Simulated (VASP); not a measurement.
# Where the states of BaZrO₃ lie

BaZrO₃ (space group Pm3̄m, No. 221); a = 4.159 Å. An LDA calculation by VASP (7 × 7 × 7 k-points). The curves are smoothed (Gaussian, σ = 0.1 eV). Projections count the spheres around the atoms, so they don't add up to the total; percentages are shares of the projected part. Zero is the top of the valence band.

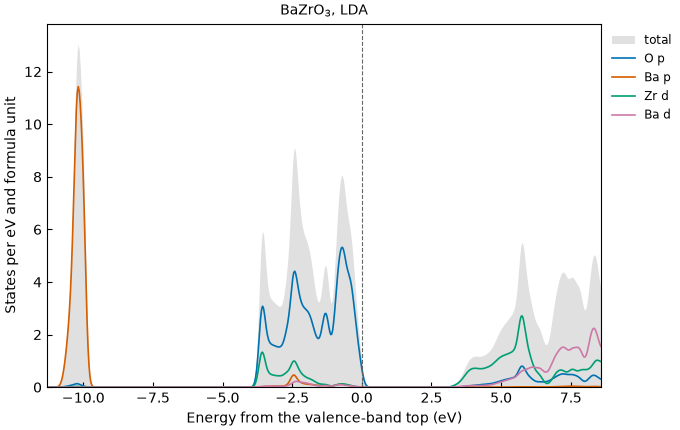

The uppermost 1 eV of the filled states is nearly all O p (95 %). Above the gap of 3.2 eV, the first 1.5 eV of empty states are mostly Zr d (83 %). On a band path, which meets the edges better than this mesh, the gap is 3.1 eV. The highest peak of filled states in the plot, at about −10.2 eV, is almost purely Ba p (98 %).

LDA as a rule gives too small a gap.

Cost of the run (VASP, SCF and DOS, LDA, BaZrO3, 5 atoms, k-mesh 7×7×7, cutoff 520 eV): 26 s of wall time on 2 MPI ranks of AMD EPYC 7R43 (Zen 3), shared host.
